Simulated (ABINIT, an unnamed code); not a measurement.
# Excitons of MgH2 (P4_2/mnm): kernels and approximations, part 3 of 3

How far does the k mesh set the exciton binding of MgH2 (P4_2/mnm)?

ABINIT 10.8.3 and the unnamed code; PBE and many-body steps on it, plane waves. Known limits of the many-body steps: not at the basis limit; coarse k mesh; bindings not settled in the k mesh.

So far. Step 8 (Dielectric constant by perturbation theory): The field response gives a mean ε∞ of 3.97, which the model screening below takes as its input. Step 10 (Empty states on the mesh, 4×4×6 mesh, 30 bands): On this mesh the gap is 3.948 eV.

## Step 11: Denser, shifted k mesh (4×4×6)

This step: Bethe-Salpeter equation on PBE with a scissors shift, plane waves, norm-conserving pseudopotentials.

The input, run.abi:

```
acell 3*1.0 Angstrom
rprim 
  4.516800000000 0.000000000000 0.000000000000
  0.000000000000 4.516800000000 0.000000000000
  0.000000000000 0.000000000000 3.020500000000
ntypat 2
znucl 12 1
natom 6
typat 1 1 2 2 2 2
xred 
  0.000000000000 0.000000000000 0.000000000000
  0.500000000000 0.500000000000 0.500000000000
  0.306000000000 0.306000000000 0.000000000000
  0.194000000000 0.806000000000 0.500000000000
  0.694000000000 0.694000000000 0.000000000000
  0.806000000000 0.194000000000 0.500000000000
pp_dirpath "pseudos"
pseudos "Mg.upf, H.upf"
ecut 38
ngkpt 4 4 6
nshiftk 1
shiftk 0.11 0.21 0.31
kptopt 3
chksymbreak 0
istwfk *1
occopt 1
irdwfk 1
optdriver 99
bs_calctype 1
mbpt_sciss 1.973 eV
bs_loband 9
nband 18
bs_exchange_term 1
bs_coulomb_term 21
bs_coupling 0
bs_algorithm 2
bs_freq_mesh 0 13 0.1 eV
zcut 0.15 eV
ecuteps 3
ecutwfn 19
inclvkb 2
mdf_epsinf 3.97
irdden 1
bs_haydock_niter 300
bs_haydock_tol -0.02 0
indata_prefix "in"
outdata_prefix "out"
tmpdata_prefix "tmp"
```

Started as:

```
$ OMP_NUM_THREADS=1 mpirun -n 4 abinit run.abi > log
```

Numbers of over 12 decimals in the logs are rounded to 6 here.

The program printed:

```text
.Version 10.8.3 of ABINIT. v10.8.2 released Aug 2026.

 Symmetries : space group P4_2/m n m (#136); Bravais tP (primitive tetrag.)
[... echo of the input left out ...]
== DATASET  1 ==================================================================
-   mpi_nproc: 4, omp_nthreads: 1 (-1 if OMP is not activated)

--- !DatasetInfo
iteration_state: {dtset: 1, }
dimensions: {natom: 6, nkpt: 96, mband: 18, nsppol: 1, nspinor: 1, nspden: 1, mpw: 1663, }
cutoff_energies: {ecut:  19.0, pawecutdg:  -1.0, }
[...]
0.1000   3.9019   0.0021   3.2307   0.0009   3.7267   0.0017
   0.2000   3.9040   0.0043   3.2316   0.0019   3.7284   0.0034
[...]
0.8000   3.9473   0.0176   3.2503   0.0076   3.7623   0.0138
   0.9000   3.9598   0.0200   3.2557   0.0086   3.7721   0.0156

== END DATASET(S) ==============================================================
================================================================================

 -outvars: echo values of variables after computation  --------
           etotal      0.0000000000E+00
            nband          18
             nkpt          96
          spgroup         136
 [... the other variables as echoed above ...]

 Calculation completed.
```

Numbers from this step:

```
direct gap of the transition levels : 6.698 eV
transitions in the window           : 2304
Coulomb term of one mesh cell       : 0.5701 eV
```

The ε₂ has structure finer than the step of the table below, so its rows give means over 1 eV, whole bins alone (the curve runs from 0 to 13 eV). Peaks (eV: height): BSE 6.9: 17.1; no electron-hole interaction 8.1: 12.7; Kohn-Sham, no shift 6.1: 12.8.

Mean over the three Cartesian directions of q; broadening 0.15 eV; transition window only. Limits: finite bands, cutoff and mesh; exciton not shown settled in the k mesh. Table of ε₂ by photon energy; means over each step:

```csv
photon energy (eV),BSE,no electron-hole interaction,"Kohn-Sham, no shift"
1,0.0177,0.00964,0.0228
2,0.0408,0.0212,0.0549
3,0.0796,0.0378,0.120
4,0.167,0.0664,0.368
5,0.503,0.130,3.69
6,7.29,0.392,10.1
7,12.9,3.85,6.14
8,3.77,10.1,4.05
9,2.34,6.08,2.21
10,1.23,3.98,1.60
11,0.891,2.19,0.958
12,0.521,1.58,0.492
```

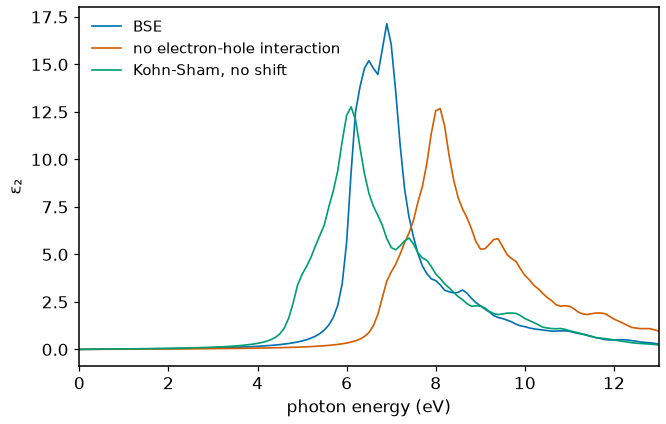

ε₂ against photon energy.

## Step 12: Empty states on the mesh, 6×6×8 mesh, 30 bands

This step: DFT, PBE, plane waves, norm-conserving pseudopotentials.

Changes to run.abi since step 11:

```diff
@@ -19,3 +19,3 @@
 ecut 38
-ngkpt 4 4 6
+ngkpt 6 6 8
 nshiftk 1
@@ -24,23 +24,10 @@
 chksymbreak 0
+iscf -2
+irdden 1
 istwfk *1
-occopt 1
-irdwfk 1
-optdriver 99
-bs_calctype 1
-mbpt_sciss 1.973 eV
-bs_loband 9
-nband 18
-bs_exchange_term 1
-bs_coulomb_term 21
-bs_coupling 0
-bs_algorithm 2
-bs_freq_mesh 0 13 0.1 eV
-zcut 0.15 eV
-ecuteps 3
-ecutwfn 19
-inclvkb 2
-mdf_epsinf 3.97
-irdden 1
-bs_haydock_niter 300
-bs_haydock_tol -0.02 0
+nband 30
+nbdbuf 4
+tolwfr 1e-09
+nstep 60
+prtvol 0
 indata_prefix "in"
```

The program printed:

```text
.Version 10.8.3 of ABINIT. v10.8.2 released Aug 2026.

 Symmetries : space group P4_2/m n m (#136); Bravais tP (primitive tetrag.)
[... echo of the input left out ...]
== DATASET  1 ==================================================================
-   mpi_nproc: 4, omp_nthreads: 1 (-1 if OMP is not activated)

--- !DatasetInfo
iteration_state: {dtset: 1, }
dimensions: {natom: 6, nkpt: 288, mband: 30, nsppol: 1, nspinor: 1, nspden: 1, mpw: 4679, }
cutoff_energies: {ecut:  38.0, pawecutdg:  -1.0, }
[...]
-0.21803   -0.03785   -0.03558    0.00043    0.19342    0.20426    0.34807    0.35259
   0.40741    0.42368    0.49130    0.54672    0.54802    0.60222    0.63756    0.64271
   0.65525    0.73830    0.76322    0.81396    0.83273    0.83722
 prteigrs : prtvol=0 or 1, do not print more k-points.

== END DATASET(S) ==============================================================
================================================================================

 -outvars: echo values of variables after computation  --------
            nband          30
             nkpt         288
          spgroup         136
 [... the other variables as echoed above ...]

 Calculation completed.
```

Numbers from this step:

```yaml
gap: 3.790 eV
k_of_the_valence_top: 0.185, -0.1317, -0.0862
k_of_the_conduction_bottom: 0.3517, 0.3683, -0.4612
least_direct_gap: 4.609 eV
k_points_computed: 288
lowest_point_of_the_top_converged_band_above_the_valence_top: 16.06 eV
```

On this mesh the gap is 3.790 eV.

## Step 13: Denser, shifted k mesh (6×6×8)

This step: Bethe-Salpeter equation on PBE with a scissors shift, plane waves, norm-conserving pseudopotentials.

Changes to run.abi since step 12:

```diff
@@ -24,10 +24,23 @@
 chksymbreak 0
-iscf -2
+istwfk *1
+occopt 1
+irdwfk 1
+optdriver 99
+bs_calctype 1
+mbpt_sciss 1.973 eV
+bs_loband 9
+nband 18
+bs_exchange_term 1
+bs_coulomb_term 21
+bs_coupling 0
+bs_algorithm 2
+bs_freq_mesh 0 13 0.1 eV
+zcut 0.15 eV
+ecuteps 3
+ecutwfn 19
+inclvkb 2
+mdf_epsinf 3.97
 irdden 1
-istwfk *1
-nband 30
-nbdbuf 4
-tolwfr 1e-09
-nstep 60
-prtvol 0
+bs_haydock_niter 300
+bs_haydock_tol -0.02 0
 indata_prefix "in"
```

The program printed:

```text
.Version 10.8.3 of ABINIT. v10.8.2 released Aug 2026.

 Symmetries : space group P4_2/m n m (#136); Bravais tP (primitive tetrag.)
[... echo of the input left out ...]
== DATASET  1 ==================================================================
-   mpi_nproc: 4, omp_nthreads: 1 (-1 if OMP is not activated)

--- !DatasetInfo
iteration_state: {dtset: 1, }
dimensions: {natom: 6, nkpt: 288, mband: 18, nsppol: 1, nspinor: 1, nspden: 1, mpw: 1662, }
cutoff_energies: {ecut:  19.0, pawecutdg:  -1.0, }
[...]
0.1000   3.8961   0.0021   3.2263   0.0009   3.7195   0.0017
   0.2000   3.8983   0.0043   3.2273   0.0019   3.7212   0.0033
[...]
0.8000   3.9414   0.0176   3.2460   0.0076   3.7550   0.0137
   0.9000   3.9539   0.0200   3.2513   0.0085   3.7647   0.0155

== END DATASET(S) ==============================================================
================================================================================

 -outvars: echo values of variables after computation  --------
           etotal      0.0000000000E+00
            nband          18
             nkpt         288
          spgroup         136
 [... the other variables as echoed above ...]

 Calculation completed.
```

This step gave:

* direct gap of the transition levels: 6.582 eV
* transitions in the window: 6912
* Coulomb term of one mesh cell: 0.3953 eV

Mean over the three Cartesian directions of q; broadening 0.15 eV; transition window only. Limits: finite bands, cutoff and mesh; exciton not shown settled in the k mesh. The ε₂ by photon energy; read off at these points:

| photon energy (eV) | BSE | no electron-hole interaction | Kohn-Sham, no shift |
| --- | --- | --- | --- |
| 0.00 | 0 | 0 | 0 |
| 0.50 | 0.0084 | 0.00463 | 0.0108 |
| 1.00 | 0.0174 | 0.00957 | 0.0224 |
| 1.50 | 0.0276 | 0.0149 | 0.0362 |
| 2.00 | 0.04 | 0.0210 | 0.0537 |
| 2.50 | 0.0558 | 0.0282 | 0.0780 |
| 3.00 | 0.0774 | 0.0372 | 0.115 |
| 3.50 | 0.109 | 0.0490 | 0.179 |
| 4.00 | 0.159 | 0.0650 | 0.317 |
| 4.50 | 0.248 | 0.0884 | 0.881 |
| 5.00 | 0.436 | 0.125 | 3.70 |
| 5.50 | 0.989 | 0.190 | 6.99 |
| 5.90 | 3.28 | 0.294 | 11.4 |
| 6.00 | 5.34 | 0.335 | 11.3 |
| 6.50 | 17.1 | 0.968 | 7.42 |
| 7.00 | 15.1 | 3.88 | 6.78 |
| 7.50 | 5.89 | 7.38 | 5.22 |
| 7.90 | 3.98 | 11.4 | 4.61 |
| 8.00 | 3.90 | 11.1 | 4.24 |
| 8.50 | 3.12 | 7.37 | 2.80 |
| 9.00 | 2.07 | 6.70 | 2.18 |
| 9.50 | 1.67 | 5.10 | 1.96 |
| 10.00 | 1.21 | 4.10 | 1.54 |
| 10.50 | 1.01 | 2.78 | 1.15 |
| 11.00 | 0.900 | 2.15 | 0.865 |
| 11.50 | 0.646 | 1.96 | 0.643 |
| 12.00 | 0.486 | 1.52 | 0.538 |
| 12.50 | 0.386 | 1.13 | 0.380 |
| 13.00 | 0.287 | 0.857 | 0.243 |

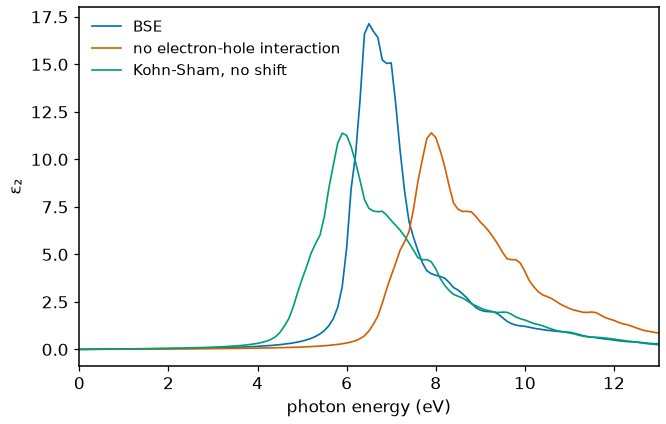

ε₂, plotted against photon energy.

## Step 14: Negative scissors

Changes to run.abi since step 13:

```diff
@@ -19,6 +19,6 @@
 ecut 38
-ngkpt 6 6 8
+ngkpt 4 4 4
 nshiftk 1
-shiftk 0.11 0.21 0.31
-kptopt 3
+shiftk 0 0 0
+kptopt 1
 chksymbreak 0
@@ -29,18 +29,15 @@
 bs_calctype 1
-mbpt_sciss 1.973 eV
-bs_loband 9
-nband 18
+mbpt_sciss -3.0 eV
+bs_loband 10
+nband 15
 bs_exchange_term 1
-bs_coulomb_term 21
+bs_coulomb_term 11
 bs_coupling 0
-bs_algorithm 2
-bs_freq_mesh 0 13 0.1 eV
+bs_algorithm 1
+bs_freq_mesh 0 5 0.05 eV
 zcut 0.15 eV
-ecuteps 3
+ecuteps 4
 ecutwfn 19
 inclvkb 2
-mdf_epsinf 3.97
-irdden 1
-bs_haydock_niter 300
-bs_haydock_tol -0.02 0
+irdscr 1
 indata_prefix "in"
```

The program printed:

```text
.Version 10.8.3 of ABINIT. v10.8.2 released Aug 2026.

 Symmetries : space group P4_2/m n m (#136); Bravais tP (primitive tetrag.)
[... echo of the input left out ...]
== DATASET  1 ==================================================================
-   mpi_nproc: 4, omp_nthreads: 1 (-1 if OMP is not activated)

--- !DatasetInfo
iteration_state: {dtset: 1, }
dimensions: {natom: 6, nkpt: 18, mband: 15, nsppol: 1, nspinor: 1, nspden: 1, mpw: 1663, }
cutoff_energies: {ecut:  19.0, pawecutdg:  -1.0, }
electrons: {nelect:   2.40000000E+01, charge:   0.00000000E+00, occopt:   1.00000000E+00, tsmear:   1.00000000E-02, }

 Exciton: Calculation of dielectric properties by solving the Bethe-Salpeter equation
 in frequency domain and reciprocal space on a transitions basis set.
 Based on a program developed by L. Reining, V. Olevano, F. Sottile,
 S. Albrecht, and G. Onida. Incorporated in ABINIT by M. Giantomassi.

.Using double precision arithmetic ; gwpc =  8

[... cell and pseudopotentials left out ...]
--------------------------------------------------------------------------------

 ==== K-mesh for the wavefunctions ====
 Number of points in the irreducible wedge :    18
[... list of points left out ...]
 Together with 16 symmetry operations and time-reversal symmetry
 yields    64 points in the full Brillouin Zone.

 ==== Q-mesh for the screening function ====
 Number of points in the irreducible wedge :    18
[... list of points left out ...]
 Together with 16 symmetry operations and time-reversal symmetry
 yields    64 points in the full Brillouin Zone.

 vcoul_init : cutoff-mode = AUXILIARY_FUNCTION
 q-points for optical limit:   1
     1)      0.000010    0.000020    0.000030
 setmesh: FFT mesh size selected  =    30x   30x   20
[...]
average of density, n =  0.057499
 r_s =    1.6072
 omega_plasma =   23.1306 [eV]

. Writing resonant excitonic Hamiltonian on file out_BSR; file size=   0.00 [Gb].
 Direct diagonalization of the resonant excitonic Hamiltonian, Matrix size= 576
. Using LAPACK sequential version.
 Excitonic eigenvalues in eV up to n=   32
   0.95574   0.99005   1.02745   1.03507   1.05616   1.07129   1.08814   1.09516
   1.15228   1.15620   1.15871   1.16192   1.22263   1.23315   1.23580   1.24164
   1.43052   1.44372   1.56151   1.56378   1.57054   1.57366   1.57802   1.58313
   1.58403   1.59052   1.59313   1.59607   1.59751   1.61029   1.61749   1.62059

 First excitonic eigenvalue=    0.96 [eV]
 Last  excitonic eigenvalue=   11.28 [eV]

 GW  direct gap       1.67  0.00 [eV]
 EXC direct gap       0.96  0.00 [eV]
 EXC binding energy   0.71  0.00 [eV]

 Excitonic eigenvalues up to the GW energy gap [eV]
  1 (  0.96  0.00)
  2 (  0.99  0.00)
  3 (  1.03  0.00)
[...]
34 (  1.63  0.00)
 35 (  1.64  0.00)

 Macroscopic dielectric function:
 omega [eV] <KS_RPA_nlf>  <GW_RPA_nlf>  <BSE>
   0.0000   3.2973   0.0000   5.5281   0.0000   8.4495   0.0000
   0.0500   3.2974   0.0009   5.5295   0.0086   8.4565   0.0446
   0.1000   3.2979   0.0018   5.5338   0.0172   8.4776   0.0900
[...]
0.4000   3.3071   0.0074   5.6205   0.0726   8.9378   0.4399
   0.4500   3.3097   0.0083   5.6459   0.0830   9.0829   0.5274

 Writing KS-RPA macroscopic dielectric function without local fields to file: out_RPA_NLF_MDF
 Writing GW-RPA macroscopic dielectric function without local fields to file: out_GW_NLF_MDF
 Writing EXC Macroscopic dielectric function to file: out_EXC_MDF

== END DATASET(S) ==============================================================
================================================================================

 -outvars: echo values of variables after computation  --------
           etotal      0.0000000000E+00
            nband          15
             nkpt          18
          spgroup         136
 [... the other variables as echoed above ...]

 Calculation completed.
```

The run ended normally, though the input holds a fault or crude settings.

The fault put into this input: negative scissors.

## Step 15: The runs together

| run | mesh | transitions | broadening (eV) | direct gap (eV) | lowest state (eV) | binding (eV) | mesh cell's term (eV) | tallest peak (eV) | height |
| --- | --- | --- | --- | --- | --- | --- | --- | --- | --- |
| excitons | 4×4×4 | 1536 | 0.15 | 6.638 | 5.919 | 0.719 | 0.708 | 6.80 | 24.9 |
| triplet (no exchange term) | 4×4×4 | 1024 | 0.15 | 6.638 | 5.836 | 0.802 | 0.708 | - | - |
| beyond Tamm-Dancoff | 4×4×4 | 1024 | 0.15 | 6.638 | 5.920 | 0.718 | 0.708 | 6.90 | 23.0 |
| model screening | 4×4×4 | 1536 | 0.15 | 6.638 | - | - | 0.653 | 7.00 | 25.7 |
| denser, shifted k mesh (4×4×6) | 4×4×6 | 2304 | 0.15 | 6.698 | - | - | 0.570 | 6.90 | 17.1 |
| denser, shifted k mesh (6×6×8) | 6×6×8 | 6912 | 0.15 | 6.582 | - | - | 0.395 | 6.50 | 17.1 |

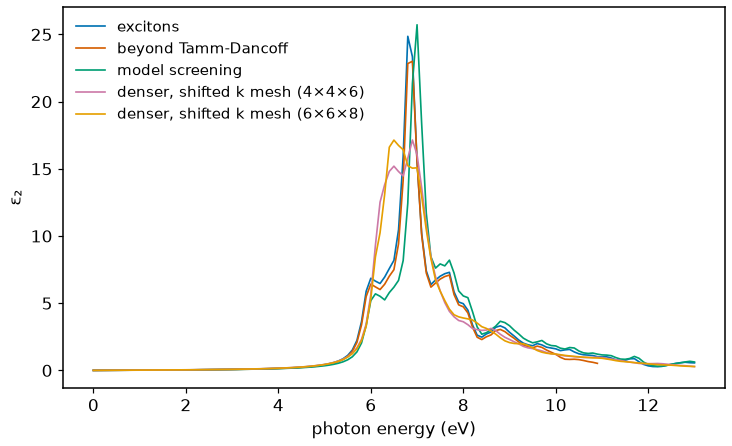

The spectra of the runs.

## Step 16: What came out

```
excitons                       : lowest state 5.919 eV (not settled in the k mesh)
triplet (no exchange term)     : lowest state 5.836 eV (not settled in the k mesh)
beyond Tamm-Dancoff            : lowest state 5.920 eV (not settled in the k mesh)
model screening                : tallest peak 7.0 eV
denser, shifted k mesh (4×4×6) : tallest peak 6.9 eV
denser, shifted k mesh (6×6×8) : tallest peak 6.5 eV
```

**Reading.** On the 4×4×4 mesh the lowest exciton lies at 5.919 eV, 0.719 eV below the direct gap; one cell of the mesh carries a screened Coulomb term of 0.71 eV by a cubic estimate, rough for this lattice, so this binding is not shown settled. Triplet (no exchange term), against «excitons (4×4×4)»: the lowest state moves by −0.083 eV (keys changed: nband, bs_exchange_term and bs_freq_mesh). Triplets are dark. Beyond Tamm-Dancoff, against «excitons (4×4×4)»: the lowest state stays within 0.01 eV (keys changed: nband, bs_coupling and bs_freq_mesh). Model screening, against «excitons (4×4×4)»: the tallest peak goes from 6.80 eV to 7.00 eV (keys changed: bs_coulomb_term, bs_algorithm, irdscr, mdf_epsinf, irdden, bs_haydock_niter and bs_haydock_tol). Denser, shifted k mesh (4×4×6), against «model screening (4×4×4)»: the tallest peak goes from 7.00 eV to 6.90 eV (keys changed: ngkpt, shiftk, kptopt and ecuteps). Denser, shifted k mesh (6×6×8), against «denser, shifted k mesh (4×4×6)»: the tallest peak goes from 6.90 eV to 6.50 eV (keys changed: ngkpt). For «beyond Tamm-Dancoff» the program prints the energy to 0.01 eV alone, so further digits and smaller shifts mean nothing. A rigid shift treats all transitions alike. In the G0W0 table the openings from the upper filled bands to the empty bands at the same k run from +1.62 to +2.14 eV (median +2.01), where the shift is +1.97 eV, so peaks stand off by such differences. Lines within a few meV of each other can be one level split by numerical noise, or distinct levels. Screening is static and electronic alone, and only transitions inside the band window count. The 4×4×4 mesh is coarse for this cell, which bears on the long-range parts of exchange and screening.

[Paths, hosts, dates, memory and timing lines, banners, echoed tables and standing remarks are left out of the program output.]

[Logs are printed without paths, hosts, clocks, repeated set-up lines and the standing remarks that a program may print on its own settings, such as how far it seeks lower states.]

[Runs of the session that timed out or met a known fault of the program may be left out.]

[Hosts, paths, dates, database ids (printed as entryN), source tags and the programs' standing remarks are cut or masked in the printed files.]

[G0W0 gaps are taken among the corrected bands and points alone; a level outside them can change the order at an edge.]

[Where the unnamed code stands beside ABINIT at settings called matched, ABINIT's density can come from a denser mesh and the files from another edition; pairs whose starting gaps differed by over 0.03 eV were left out, so agreement reads better than it is.]
